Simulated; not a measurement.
System: LaBr3, space group Fm-3m (No. 225), 4 atoms in the cell.

```cif
data_structure
_symmetry_space_group_name_H-M 'P 1'
_symmetry_Int_Tables_number 1
_cell_length_a 5.3623
_cell_length_b 5.3623
_cell_length_c 5.3623
_cell_angle_alpha 60.000
_cell_angle_beta 60.000
_cell_angle_gamma 60.000
_cell_volume 109.03
loop_
_atom_site_label
_atom_site_type_symbol
_atom_site_fract_x
_atom_site_fract_y
_atom_site_fract_z
_atom_site_occupancy
La1 La 0.00000 0.00000 0.00000 1
Br1 Br 0.25000 0.25000 0.25000 1
Br2 Br 0.75000 0.75000 0.75000 1
Br3 Br 0.50000 0.50000 0.50000 1
```

DFT PBE, scalar-relativistic, plane waves, PAW, no spin polarisation, 6×6×6 k mesh, 420 eV cutoff, Gaussian smearing of 0.02 eV.

What does the calculation give for the electronic structure? The path is Γ–X–U|K–Γ–L–W–X.

The material is gapped. The gap along this path is 1.79 eV and direct: both edges lie at X. Two bands meet at the valence-band top at X: it is doubly degenerate (spin aside). The top valence band spans 0.5 eV and the lowest conduction band 0.1 eV. The direct gaps are 2.29 eV at Γ, 1.79 eV at X and 2.00 eV at L.

The structure is an invented one, so it need not be a known or stable phase.

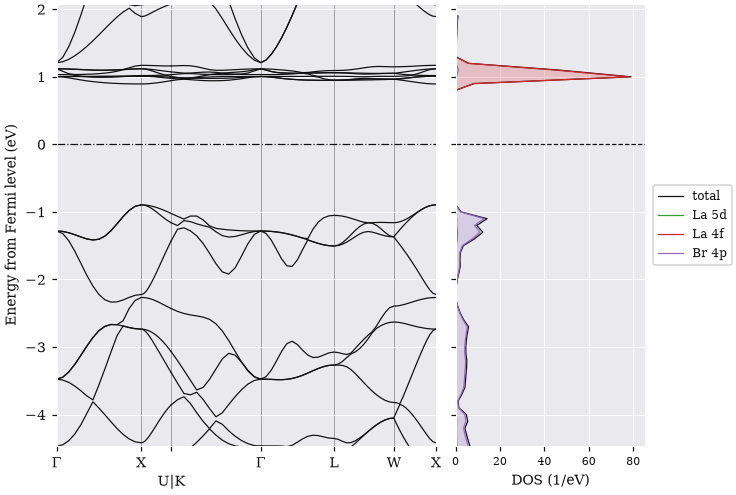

Band structure and density of states. Energies are counted from the Fermi level. The partial curves are projected on Löwdin-orthogonalised atomic shells.

Time and hardware: the PBE single point behind this (4 atoms in its input) took 18 s of wall time on one thread of Intel Xeon 6975P-C (Granite Rapids), with a peak memory of 0.46 GiB. Command: `dft run input.yaml --threads 1 --pin off --max-ram 2560MiB --backend cpu --events-out ev --progress --plain --runs-dir out`. The host was shared, and the program was a development build.
